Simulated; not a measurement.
# RbMnF₃: how its magnetic order melts

RbMnF₃ (space group Pm3̄m, No. 221), with a = 4.232 Å. Exchange couplings were computed with PBE+U (a plane-wave cutoff of 420 eV and 3 × 6 × 6 k-points for the magnetic cell of 10 atoms), with U = 4 eV on Mn d, in the antiferromagnetic state. A classical Heisenberg model with these couplings (pairs out to 4.2 Å, 768 spins in a periodic cell) was then sampled by Monte Carlo. The order parameter is 1 when all spins follow the pattern of the state that the couplings come from.

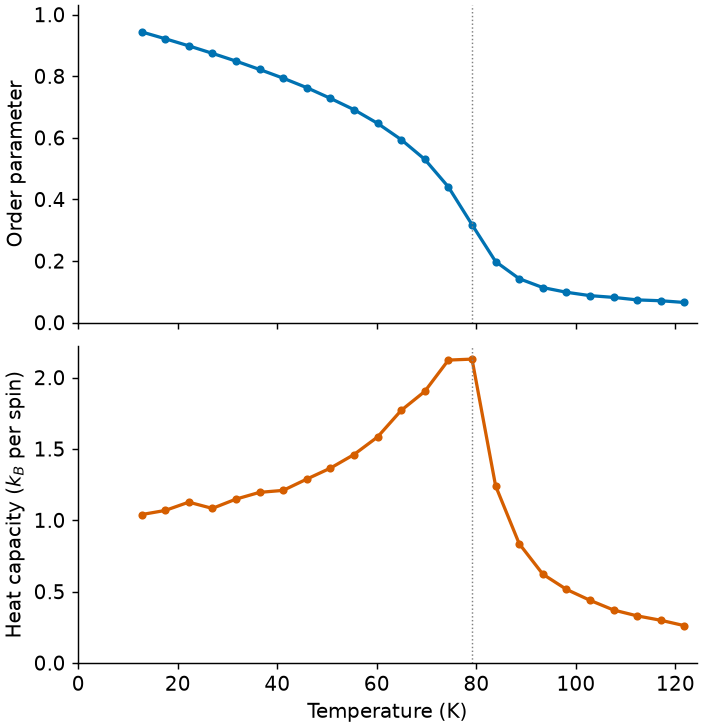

The heat capacity is highest at 79 K, and the order parameter falls through one half at 71 K. Mean-field theory with the same couplings gives 106 K, 34 % more: it leaves out fluctuations, and the small cell moves the peak down by a few per cent too. The heat capacity tends to about 1 k_B per spin at low temperature, as it must for classical spins; real, quantum spins freeze out and it goes to zero. The measured Néel temperature is about 83.5 K (arXiv:2110.13026); the peak computed here lies 5 % below it. The cell is a computed one from the Materials Project, not a measured one.

Cost of the run (SCF, exchange couplings and bands, from a saved state, PBE+U, spin-polarised, RbMnF3, 10 atoms, k-mesh 3×6×6, cutoff 420 eV): 7.2 min of wall time on 4 threads of Arm Neoverse V1, shared host. The earlier runs whose files it reads are not counted.
